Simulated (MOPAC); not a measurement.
# MNDOD run of C5H12O (tert-butyl methyl ether), part 2 of 2

MOPAC 23.2.5. The steps go on from the part before.

### 3 The doublet cation: a geometry optimisation at MNDOD

The input, c5h12o.mop:

```
MNDOD GNORM=0.05 CYCLES=300 CHARGE=1 DISP UHF AUX(PRECISION=9) THREADS=1
job C5H12O

C 1.170966 1 -0.944455 1 1.597925 1
O 0.912924 1 0.192926 1 0.834177 1
C -0.064959 1 0.269048 1 -0.185605 1
C 0.246527 1 -0.710791 1 -1.363986 1
C 0.034816 1 1.747673 1 -0.699443 1
C -1.505707 1 0.008027 1 0.363245 1
H 2.008484 1 -0.680734 1 2.288572 1
H 1.494354 1 -1.824817 1 0.990548 1
H 0.301484 1 -1.263903 1 2.223131 1
H 1.290114 1 -0.605062 1 -1.722458 1
H 0.097379 1 -1.771963 1 -1.079962 1
H -0.422942 1 -0.510461 1 -2.224962 1
H 1.043157 1 1.976369 1 -1.098907 1
H -0.695566 1 1.927955 1 -1.514354 1
H -0.178449 1 2.477680 1 0.106943 1
H -2.265544 1 0.242597 1 -0.409566 1
H -1.728708 1 0.635035 1 1.249762 1
H -1.659709 1 -1.050189 1 0.655680 1
```

The run is started by

```sh
$ mopac c5h12o.mop
```

c5h12o.out:

```text
MOPAC v23.2.5
MNDOD CALCULATION RESULTS

 *  MNDOD      - The MNDOD Hamiltonian to be used
 *  UHF        - UNRESTRICTED HARTREE-FOCK CALCULATION
 *
 *
 *
 *                 CHARGE ON SYSTEM = +1
 *
 *
 *
 *  THREADS=1  - MULTI-THREADING NOT USED
 *  CYCLES=    - DO A MAXIMUM OF 300 STEPS
 *  GNORM      - EXIT WHEN GRADIENT NORM DROPS BELOW 0.050
 *  AUX        - OUTPUT AUXILIARY INFORMATION
 *  DISP       - PRINT DISPERSION AND HYDROGEN BOND ENERGIES
MNDOD GNORM=0.05 CYCLES=300 CHARGE=1 DISP UHF AUX(PRECISION=9) THREADS=1
 job C5H12O

   ATOM   CHEMICAL          X               Y               Z
  NUMBER   SYMBOL      (ANGSTROMS)     (ANGSTROMS)     (ANGSTROMS)

     1       C          1.17096600  *  -0.94445500  *   1.59792500  *
     2       O          0.91292400  *   0.19292600  *   0.83417700  *
     3       C         -0.06495900  *   0.26904800  *  -0.18560500  *
     4       C          0.24652700  *  -0.71079100  *  -1.36398600  *
     5       C          0.03481600  *   1.74767300  *  -0.69944300  *
     6       C         -1.50570700  *   0.00802700  *   0.36324500  *
     7       H          2.00848400  *  -0.68073400  *   2.28857200  *
     8       H          1.49435400  *  -1.82481700  *   0.99054800  *
     9       H          0.30148400  *  -1.26390300  *   2.22313100  *
    10       H          1.29011400  *  -0.60506200  *  -1.72245800  *
    11       H          0.09737900  *  -1.77196300  *  -1.07996200  *
    12       H         -0.42294200  *  -0.51046100  *  -2.22496200  *
    13       H          1.04315700  *   1.97636900  *  -1.09890700  *
    14       H         -0.69556600  *   1.92795500  *  -1.51435400  *
    15       H         -0.17844900  *   2.47768000  *   0.10694300  *
    16       H         -2.26554400  *   0.24259700  *  -0.40956600  *
    17       H         -1.72870800  *   0.63503500  *   1.24976200  *
    18       H         -1.65970900  *  -1.05018900  *   0.65568000  *

          CARTESIAN COORDINATES

    NO.       ATOM           X           Y           Z

     1         C          1.1710     -0.9445      1.5979
     2         O          0.9129      0.1929      0.8342
     3         C         -0.0650      0.2690     -0.1856
     4         C          0.2465     -0.7108     -1.3640
     5         C          0.0348      1.7477     -0.6994
     6         C         -1.5057      0.0080      0.3632
     7         H          2.0085     -0.6807      2.2886
     8         H          1.4944     -1.8248      0.9905
     9         H          0.3015     -1.2639      2.2231
    10         H          1.2901     -0.6051     -1.7225
    11         H          0.0974     -1.7720     -1.0800
    12         H         -0.4229     -0.5105     -2.2250
    13         H          1.0432      1.9764     -1.0989
    14         H         -0.6956      1.9280     -1.5144
    15         H         -0.1784      2.4777      0.1069
    16         H         -2.2655      0.2426     -0.4096
    17         H         -1.7287      0.6350      1.2498
    18         H         -1.6597     -1.0502      0.6557

           Empirical Formula: C5 H12 O  =    18 atoms

      MOLECULAR POINT GROUP   :   Cs

          UHF CALCULATION, NO. OF ALPHA ELECTRONS =   19
                           NO. OF BETA  ELECTRONS =   18

          Geometry optimization using EF

          DIAGONAL MATRIX USED AS START HESSIAN

 CYCLE:     1 TIME:   0.012 TIME LEFT:  2.00D  GRAD.:    51.745 HEAT:  175.5948
 CYCLE:     2 TIME:   0.012 TIME LEFT:  2.00D  GRAD.:    59.915 HEAT:  175.0926
 CYCLE:     3 TIME:   0.008 TIME LEFT:  2.00D  GRAD.:    59.488 HEAT:  175.0591
 CYCLE:     4 TIME:   0.016 TIME LEFT:  2.00D  GRAD.:    22.035 HEAT:  174.1061
 CYCLE:     5 TIME:   0.008 TIME LEFT:  2.00D  GRAD.:    15.142 HEAT:  173.9939
 CYCLE:     6 TIME:   0.012 TIME LEFT:  2.00D  GRAD.:     8.873 HEAT:  173.9056
 CYCLE:     7 TIME:   0.008 TIME LEFT:  2.00D  GRAD.:     8.343 HEAT:  173.8817
 CYCLE:     8 TIME:   0.004 TIME LEFT:  2.00D  GRAD.:     6.015 HEAT:  173.8548
 CYCLE:     9 TIME:   0.004 TIME LEFT:  2.00D  GRAD.:     6.153 HEAT:  173.8295
 CYCLE:    10 TIME:   0.004 TIME LEFT:  2.00D  GRAD.:     7.430 HEAT:  173.8084
[... 125 lines of further cycles ...]
 CYCLE:   136 TIME:   0.004 TIME LEFT:  2.00D  GRAD.:     0.362 HEAT:  171.8745
 CYCLE:   137 TIME:   0.008 TIME LEFT:  2.00D  GRAD.:     1.327 HEAT:  171.8753
 CYCLE:   138 TIME:   0.004 TIME LEFT:  2.00D  GRAD.:     1.434 HEAT:  171.8756
 CYCLE:   139 TIME:   0.008 TIME LEFT:  2.00D  GRAD.:     1.482 HEAT:  171.8765
 CYCLE:   140 TIME:   0.012 TIME LEFT:  2.00D  GRAD.:     1.632 HEAT:  171.8818
 CYCLE:   141 TIME:   0.027 TIME LEFT:  2.00D  GRAD.:     2.727 HEAT:  171.8827
 CYCLE:   142 TIME:   0.008 TIME LEFT:  2.00D  GRAD.:     0.627 HEAT:  171.8771
 CYCLE:   143 TIME:   0.004 TIME LEFT:  2.00D  GRAD.:     0.362 HEAT:  171.8773
 CYCLE:   144 TIME:   0.004 TIME LEFT:  2.00D  GRAD.:     0.338 HEAT:  171.8761
 CYCLE:   145 TIME:   0.008 TIME LEFT:  2.00D  GRAD.:     0.469 HEAT:  171.8756

 HEAT OF FORMATION IS ESSENTIALLY STATIONARY

 -------------------------------------------------------------------------------
 MNDOD GNORM=0.05 CYCLES=300 CHARGE=1 DISP UHF AUX(PRECISION=9) THREADS=1
 job C5H12O

     GEOMETRY OPTIMISED USING EIGENVECTOR FOLLOWING (EF).
     SCF FIELD WAS ACHIEVED

                              MNDOD CALCULATION

          FINAL HEAT OF FORMATION =        171.87560 KCAL/MOL =     719.12749 KJ/MOL

          TOTAL ENERGY            =     -25886.89297 KCAL/MOL = ELECTRONIC ENERGY + CORE-CORE REPULSION
          ENERGY OF ATOMS         =      26058.76856 KCAL/MOL
                              SUM =        171.87560 KCAL/MOL
          DISPERSION ENERGY       =          0.00000 KCAL/MOL
                              SUM =        171.87560 KCAL/MOL = FINAL HEAT OF FORMATION

          TOTAL ENERGY            =      -1122.53991 EV
          ELECTRONIC ENERGY       =      -4782.81641 EV
          CORE-CORE REPULSION     =       3660.27650 EV
          COSMO AREA              =        143.96 SQUARE ANGSTROMS
          COSMO VOLUME            =        139.96 CUBIC ANGSTROMS

          GRADIENT NORM           =          0.46913          =       0.11057 PER ATOM
          IONIZATION POTENTIAL    =         17.217942 EV
          ALPHA SOMO LUMO (EV)    =        -17.218 -4.151
          BETA  SOMO LUMO (EV)    =        -17.464 -8.739
          NO. OF ALPHA ELECTRONS  =         19
          NO. OF BETA  ELECTRONS  =         18
          MOLECULAR WEIGHT        =         88.1492         POINT GROUP:  C1

          MOLECULAR DIMENSIONS (Angstroms)

            Atom       Atom       Distance
            H    12    H     7     5.35285
            H    13    H    18     4.44112
            H    17    H     8     3.45949

          SCF CALCULATIONS        =        166

          WALL-CLOCK TIME         =      0.953 SECONDS
          COMPUTATION TIME        =      0.949 SECONDS

   ATOM   CHEMICAL          X               Y               Z
  NUMBER   SYMBOL      (ANGSTROMS)     (ANGSTROMS)     (ANGSTROMS)

     1       C          1.11559510  *  -0.70439277  *   1.84617347  *
     2       O          1.01965515  *  -0.19133511  *   0.54450069  *
     3       C         -0.07180279  *   0.17037188  *  -0.25434151  *
     4       C          0.13510868  *  -0.62467875  *  -1.61906811  *
     5       C          0.12760820  *   1.72911550  *  -0.54362266  *
     6       C         -1.47694249  *  -0.11029751  *   0.35543712  *
     7       H          1.86818543  *  -0.06897597  *   2.38658720  *
     8       H          1.54791073  *  -1.73952067  *   1.75615218  *
     9       H          0.15912484  *  -0.73859053  *   2.41066135  *
    10       H          1.13389611  *  -0.43610737  *  -2.05667072  *
    11       H          0.01887379  *  -1.71169935  *  -1.44238022  *
    12       H         -0.63828605  *  -0.29191845  *  -2.33790965  *
    13       H          1.12266539  *   1.93872996  *  -0.97917698  *
    14       H         -0.65385474  *   2.04808287  *  -1.25984529  *
    15       H          0.01443656  *   2.30302884  *   0.39640791  *
    16       H         -2.26198635  *   0.18231027  *  -0.37085462  *
    17       H         -1.65253308  *   0.47121417  *   1.28255793  *
    18       H         -1.61984726  *  -1.18588156  *   0.58295491  *

                             CARTESIAN COORDINATES

   1    C        1.115595103    -0.704392772     1.846173474
   2    O        1.019655150    -0.191335108     0.544500687
   3    C       -0.071802793     0.170371884    -0.254341512
   4    C        0.135108680    -0.624678746    -1.619068110
   5    C        0.127608196     1.729115500    -0.543622656
   6    C       -1.476942490    -0.110297510     0.355437117
   7    H        1.868185426    -0.068975973     2.386587203
   8    H        1.547910729    -1.739520667     1.756152185
   9    H        0.159124838    -0.738590534     2.410661354
  10    H        1.133896111    -0.436107370    -2.056670723
  11    H        0.018873793    -1.711699348    -1.442380218
  12    H       -0.638286054    -0.291918449    -2.337909648
  13    H        1.122665395     1.938729961    -0.979176982
  14    H       -0.653854737     2.048082874    -1.259845287
  15    H        0.014436563     2.303028840     0.396407908
  16    H       -2.261986348     0.182310269    -0.370854623
  17    H       -1.652533082     0.471214173     1.282557930
  18    H       -1.619847263    -1.185881557     0.582954907

           Empirical Formula: C5 H12 O  =    18 atoms

      MOLECULAR POINT GROUP   :   C1

          ALPHA EIGENVALUES
 -51.73042 -42.04571 -35.22680 -34.33334 -33.92168 -27.38787 -23.75119 -23.39463
 -22.78340 -19.85920 -19.80125 -19.22092 -18.97877 -18.74726 -18.48945 -18.44476
 -18.29416 -17.55593 -17.21794  -4.15121  -2.24605  -2.20271  -1.90955  -1.77395
  -1.34376  -0.74013  -0.66245  -0.64681  -0.61581  -0.54579  -0.53902  -0.50402
  -0.12829   0.79297   0.86954   0.94223

           BETA EIGENVALUES
 -50.06757 -41.61533 -34.95749 -34.09525 -33.67156 -26.99524 -23.11350 -22.47942
 -21.31378 -19.74157 -19.56490 -19.07081 -18.60085 -18.54509 -18.45449 -18.26206
 -17.55469 -17.46440  -8.73942  -3.69232  -2.11316  -2.08791  -1.72023  -1.68331
  -1.29746  -0.68105  -0.60385  -0.59666  -0.54365  -0.51083  -0.49935  -0.46671
   0.04826   0.83932   0.90645   0.94940

              NET ATOMIC CHARGES AND DIPOLE CONTRIBUTIONS

  ATOM NO.   TYPE          CHARGE      No. of ELECS.   s-Pop       p-Pop
    1          C           0.125821        3.8742     1.25237     2.62181
    2          O           0.036869        5.9631     1.80814     4.15499
    3          C          -0.011309        4.0113     1.28207     2.72923
    4          C           0.058329        3.9417     1.23751     2.70416
    5          C           0.063924        3.9361     1.23914     2.69694
    6          C          -0.006863        4.0069     1.22971     2.77715
    7          H           0.114767        0.8852     0.88523
    8          H           0.120422        0.8796     0.87958
    9          H           0.068594        0.9314     0.93141
   10          H           0.048573        0.9514     0.95143
   11          H           0.038960        0.9610     0.96104
   12          H           0.057909        0.9421     0.94209
   13          H           0.049648        0.9504     0.95035
   14          H           0.060063        0.9399     0.93994
   15          H           0.038805        0.9612     0.96119
   16          H           0.062310        0.9377     0.93769
   17          H           0.036467        0.9635     0.96353
   18          H           0.036708        0.9633     0.96329
 DIPOLE           X         Y         Z       TOTAL
 POINT-CHG.     1.158    -0.666     1.659     2.130
 HYBRID        -0.215    -0.141     0.347     0.432
 SUM            0.943    -0.808     2.006     2.359

          ATOMIC ORBITAL ELECTRON POPULATIONS

     Atom    s        px        py        pz
    1  C   1.25237   0.98579   0.93788   0.69814
    2  O   1.80814   1.56372   1.28460   1.30668
    3  C   1.28207   0.83843   0.98671   0.90410
    4  C   1.23751   0.97722   0.90986   0.81708
    5  C   1.23914   0.97848   0.75387   0.96459
    6  C   1.22971   0.86005   0.95902   0.95809
    7  H   0.88523
    8  H   0.87958
    9  H   0.93141
   10  H   0.95143
   11  H   0.96104
   12  H   0.94209
   13  H   0.95035
   14  H   0.93994
   15  H   0.96119
   16  H   0.93769
   17  H   0.96353
   18  H   0.96329

                    (SZ)    =    0.500000
                    (S**2)  =    0.756300

          ATOMIC ORBITAL SPIN POPULATIONS

    Atom   Total    s     px     py     pz
         Atomic
    1  C -0.0393 -0.005 -0.010 -0.005 -0.019
    2  O  0.7377  0.017  0.014  0.599  0.107
    3  C -0.0120 -0.007 -0.012  0.023 -0.016
    4  C  0.0879  0.006  0.004  0.023  0.055
    5  C  0.1059  0.008  0.005  0.087  0.007
    6  C -0.0001 -0.000 -0.000  0.000  0.000
    7  H  0.0508  0.051
    8  H  0.0702  0.070
    9  H  0.0020  0.002
   10  H -0.0040 -0.004
   11  H  0.0011  0.001
   12  H  0.0006  0.001
   13  H -0.0045 -0.005
   14  H  0.0012  0.001
   15  H  0.0002  0.000
   16  H -0.0011 -0.001
   17  H  0.0015  0.001
   18  H  0.0020  0.002

 *                    *
 * JOB ENDED NORMALLY *
 *                    *

 TOTAL JOB TIME:             0.96 SECONDS

 == MOPAC DONE ==
```

Run time: 0.99 s. Hardware: 1 thread of Arm Neoverse N1, shared host.

The path in brief:

| step | energy from the first frame kept (eV) | largest force (eV/Å) |
| --- | --- | --- |
| 0 | 0.0000 | 1.0981 |
| 6 | -0.0743 | 0.2072 |
| 12 | -0.0789 | 0.1076 |
| 18 | -0.0814 | 0.0579 |
| 24 | -0.0836 | 0.0680 |
| 30 | -0.0864 | 0.0560 |
| 36 | -0.0970 | 0.0871 |
| 42 | -0.1328 | 0.2761 |
| 48 | -0.1541 | 0.3135 |
| 54 | -0.1593 | 0.0343 |
| 60 | -0.1601 | 0.0115 |
| 66 | -0.1604 | 0.0567 |
| 72 | -0.1609 | 0.0189 |
| 78 | -0.1611 | 0.0070 |
| 84 | -0.1612 | 0.0045 |
| 90 | -0.1613 | 0.0018 |
| 96 | -0.1613 | 0.0012 |
| 102 | -0.1612 | 0.0284 |
| 108 | -0.1612 | 0.0271 |
| 114 | -0.1613 | 0.0028 |
| 120 | -0.1613 | 0.0052 |
| 126 | -0.1610 | 0.0959 |
| 132 | -0.1613 | 0.0396 |
| 138 | -0.1612 | 0.0395 |
| 144 | -0.1613 | 0.0131 |

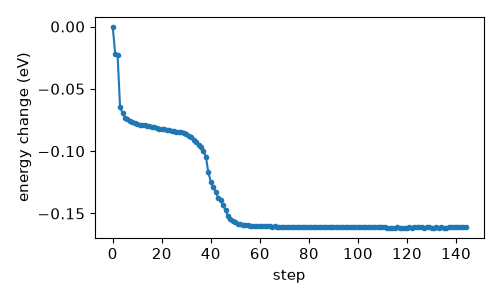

Energy along the run.

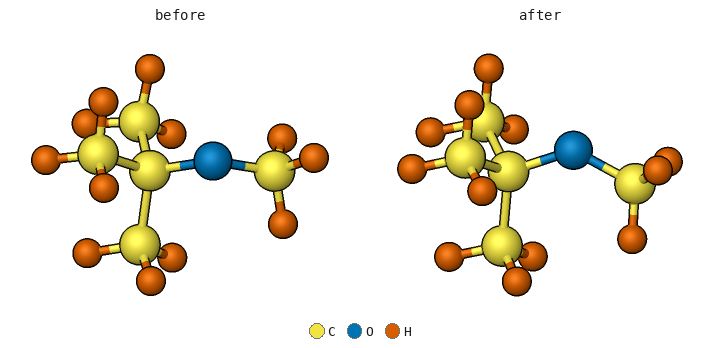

Before and after, at one scale.

After the run. Some bond lengths: C1–O2 1.402 Å, O2–C3 1.400 Å, C3–C4 1.593 Å, C3–C5 1.598 Å, C3–C6 1.557 Å, C1–H7 1.123 Å, C1–H8 1.125 Å, C1–H9 1.111 Å, C4–H10 1.107 Å, C4–H11 1.107 Å, C4–H12 1.107 Å, C5–H13 1.106 Å, C5–H14 1.107 Å, C5–H15 1.107 Å, C6–H16 1.109 Å, C6–H17 1.108 Å. Some angles: C1–O2–C3 132.6°, O2–C3–C4 105.0°, O2–C3–C5 105.0°, O2–C3–C6 115.7°, C4–C3–C5 108.4°, C4–C3–C6 111.3°, C5–C3–C6 111.1°, O2–C1–H7 106.6°, O2–C1–H8 106.8°, O2–C1–H9 115.1°.

### 4 What came out

What follows sums up all 2 parts.

At MNDOD:

| quantity | value |
| --- | --- |
| run 1, MNDOD: total energy at the end | -41.61343 Eh |
| run 1, MNDOD: dipole moment | 1.22 D |
| run 1, MNDOD: HOMO energy | -10.79 eV |
| run 1, MNDOD: LUMO energy | 3.12 eV |
| run 1, MNDOD: HOMO–LUMO gap | 13.92 eV |
| run 1, MNDOD: heat of formation | -54.6 kcal/mol |
| doublet cation: total energy at the end | -41.25258 Eh |
| doublet cation: HOMO energy (over α and β) | -17.22 eV |
| doublet cation: LUMO energy (over α and β) | -8.74 eV |
| doublet cation: heat of formation | 171.9 kcal/mol |
| doublet cation: ⟨S²⟩ | 0.756 |
| adiabatic ionisation energy (to the doublet cation, no zero-point term) | 9.819 eV |

What this shows: The adiabatic ionisation energy (to the doublet cation, no zero-point term) is 9.82 eV (226 kcal/mol). The optimisation (run 1, MNDOD) took 73 steps and changed the energy by -0.401 eV. The measured heat of formation at 298 K is -67.8 kcal/mol (CRC Handbook of Chemistry and Physics); the method is off by +13.2 kcal/mol. The optimisation (doublet cation) took 144 steps and changed the energy by -0.161 eV.
